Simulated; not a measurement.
Single-point calculation, with input and output: Si (charge +6)

The run: single-point calculation of Si (P6₃/mmc, 2 atoms in the cell, total charge +6). Method and program: DFT, PBE, dispersion d3bj, plane waves, PAW, no spin polarisation.

The structure derives from a Materials Project entry. Some settings of this run were made unusual or wrong on purpose. Figures and captions count atoms from 1; the log counts them from 0 in places.

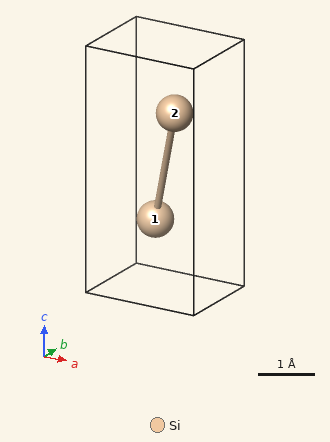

Figure 1. The input geometry (ball-and-stick view of the cell of the calculation, seen slightly off an axis; atoms are numbered from 1 in the order of the input). Near neighbours in the crystal (not all of them lie inside the picture): Si has 12 Si at 2.81 to 2.90 Å.

**Input**
```yaml
crystal:
  lattice:
    - [2.9006970718, 0.0, 0.0]
    - [-1.4503485359, 2.5120773529, 0.0]
    - [0.0, 0.0, 4.5089914857]
  atoms:
    - { symbol: Si, position: [0.3333333333, 0.6666666667, 0.25] }
    - { symbol: Si, position: [0.6666666667, 0.3333333333, 0.75] }
basis:
  ecutwfc: 420
kpoints:
  mp_grid: { grid: [24, 24, 14] }
hamiltonian:
  xc: pbe
  dispersion: d3bj
scf:
  occupations: { method: gaussian, width: 0.15 }
  max_iter: 100
output:
  forces: true
  eigenvalues: true
  stress: true
total_charge: 6
```

Launched with:
```bash
dft run input.yaml --threads 1 --pin off --max-ram 2560MiB --backend cpu --events-out ev --progress --plain --runs-dir out
```

**The program's output**
```
Engine: dft, x86_64-unknown-linux-gnu
Pseudopotentials: kind: paw
Pseudopotential: Si, paw, valence charge 4, recommended cutoff 420 eV (normal), Si.paw
Functional definition: PBE
  parameter kappa = 0.804
  parameter beta = 0.06672455060314922
  exchange = pbe_x(kappa = kappa, mu = beta*pi^2/3)
  correlation = pbe_c(beta = beta)
Crystal: 2 atoms, lattice volume = 32.856 Å³
Basis set: ecut = 420 eV, 627 PW (Γ), exchange–correlation on 40×40×64 points (8 copies of the dense FFT grid, shifted against one another)
Bands: 5, of which v1, the nominal top of the filled ones, is band 1 counted from 1 (0 counted from 0)
Symmetry: 24 space group operations
Space group: P63/mmc (ITA 194), of the structure as read, at distance tolerance 3.2e-5 Å
k-points: 488 of 8064
Non-local potential: Si, projectors of the file, l = 0: 2, l = 1: 2, l = 2: 2
PAW form: soft (Blöchl's): semilocal exchange-correlation on the pseudo side does not see the compensation charge
PAW one-centre angular grid: Si, 110 points (default); XC on 64 Gauss nodes
Initial density: superposition of atomic densities (neutral atoms scaled as one to the charged cell's electrons: chi_scale 0, normalization atom), corrected by the library's trained network
Initial wavefunctions: pseudopotential atomic-orbital guess
Functional: x = pbe(κ = 0.804, μ = 0.2195149727645171), c = pbe(β = 0.06672455060314922)
SCF iter   1: F=—  HF=-1311.723606 eV  |F-HF|=—  |Δ(HF+E_count)|=         —  Δρ=4.90e-3  dr2=9.52e-3  ethr=1.77e-3  ⟨swp⟩=4.8  Hψ=23583  notcnv=0
preconditioner: auto → none  [metal: Δε(μ)=0.030 eV  Ē_g=7.843 eV  σ=0.150 eV  W_gap=0.11  n_scr=2 (ndim 8)  ℏωp=9.2 eV  f_vac=0.000  D(μ)=0.64/eV (n_scr^D=2)  sad-step TF]
SCF iter   2: F=—  HF=-1311.326069 eV  |F-HF|=—  |Δ(HF+E_count)|=   3.98e-1  Δρ=3.37e-3  dr2=4.61e-3  ethr=4.76e-4  ⟨swp⟩=2.4  Hψ=8750  notcnv=0
SCF iter   3: F=—  HF=-1311.152951 eV  |F-HF|=—  |Δ(HF+E_count)|=   1.73e-1  Δρ=8.57e-4  dr2=2.92e-4  ethr=2.31e-4  ⟨swp⟩=2.1  Hψ=5808  notcnv=0
SCF iter   4: F=—  HF=-1311.153147 eV  |F-HF|=—  |Δ(HF+E_count)|=   1.96e-4  Δρ=1.79e-4  dr2=1.17e-5  ethr=1.46e-5  ⟨swp⟩=1.8  Hψ=3877  notcnv=0
SCF iter   5: F=—  HF=-1311.153157 eV  |F-HF|=—  |Δ(HF+E_count)|=   9.99e-6  Δρ=2.85e-5  dr2=2.66e-7  ethr=5.85e-7  ⟨swp⟩=1.0  Hψ=3361  notcnv=0
SCF iter   6: F=-1311.153157 eV  HF=-1311.153157 eV  |F-HF|=7.35e-10  |Δ(HF+E_count)|=   1.94e-8  Δρ=1.21e-6  dr2=4.56e-10  ethr=5.00e-9  ⟨swp⟩=4.6  Hψ=13628  notcnv=0
SCF 1 converged in 6 iterations: F = -1311.153157 eV  dr2 = 4.56e-10
  greatest PAW one-centre occupation: 0.291 electrons in one spin orbital (limit 2), on the Si atom at site 1 (counted from 0), in its partial waves of l = 0
SCF converged after 6 iterations
Free energy (F): -1311.153157 eV
Harris-Foulkes:  -1311.153157 eV  (|F-HF|=7.35e-10)
Internal energy: -1311.145997 eV  (E = F + TS)
E sigma→0 (E₀):  -1311.149577 eV
Entropy (-TS):   -0.007160 eV (-3.580 meV/atom)
Fermi energy:    3.946898 eV
--- Per-component energies (eV) ---
  E_band       = 3.920703
  E_kinetic    = 9.459589
  E_local      = -3.167707  (includes V_loc(G=0)·N_el)
  E_nonlocal   = 15.482583
  E_hartree    = 0.154249
  E_xc         = -50.930761
  E_vxc        = -17.769952  (∫ρ·V_xc dr)
  E_paw        = -1019.724021  (= ΣΔE_a)
  E_vpaw       = -0.392331  (= ΣTr[D̂ρ^β])
  E_aug_tail   = 0.000007  (compensation charges beyond the density's cutoff)
  E_ewald      = -261.667652
  E_disp       = -0.752284  (pairwise vdW)
  E_smearing   = -0.007160  (= −TS)
  E_closure    = -0.000000  (closes the sum)
  E_deformation_potential = 91.906938  (in the stress; not in F)
  Σ components = -1311.153157   (vs F -1311.153157, Δ=0.00e0)
--- Forces (eV/Å), atoms counted from 1 ---
  atom   1  Si    -0.00000000     0.00000000     0.00000000
  atom   2  Si    -0.00000000    -0.00000000     0.00000000
  max |Σ_I F_I| component: 1.85e-17 eV/Å
--- Stress (GPa, compression-positive) ---
      103.942950      -0.000000       0.000000
        0.000000     103.942950       0.000000
        0.000000       0.000000     114.220583
  P = ⅓ Tr σ = 107.3688 GPa (1073.688 kbar)
--- Band table (eV; the first three rows and the last of 488) ---
  k-point 0: bands = ["-1.1750", "5.2458", "6.3260", "17.8699", "17.8699"]
  k-point 1: bands = ["-1.1389", "4.7060", "6.9287", "17.8969", "17.8969"]
  k-point 2: bands = ["-1.0309", "3.8969", "7.9261", "17.9770", "17.9770"]
  k-point 487: bands = ["6.6761", "6.6761", "7.8880", "7.8880", "9.5760"]
```

**What the run reported**

| quantity | value |
| --- | --- |
| outcome | converged |
| space group (tolerance 0.01 Å) | P6₃/mmc (194) |
| electrons treated | 2 |
| free energy | −1311.1532 eV |
| Fermi energy | 3.947 eV |
| gap on the k-point mesh | none (metallic) |
| pressure | 107.37 GPa |
| largest force (length of the vector) | under 0.001 eV/Å |
| hardware | 1 thread of Intel Xeon @ 2.70GHz, 189 GiB of memory available, shared host |
| wall time | 7 s |
| peak memory | 0.41 GiB |

**What went wrong**

A setting was made wrong on purpose: a charge that the system can't hold (`total_charge`). The cell cannot bind or give up so many electrons; the background charge dominates. The run converged all the same; its numbers are those of the faulty input and shouldn't be used.
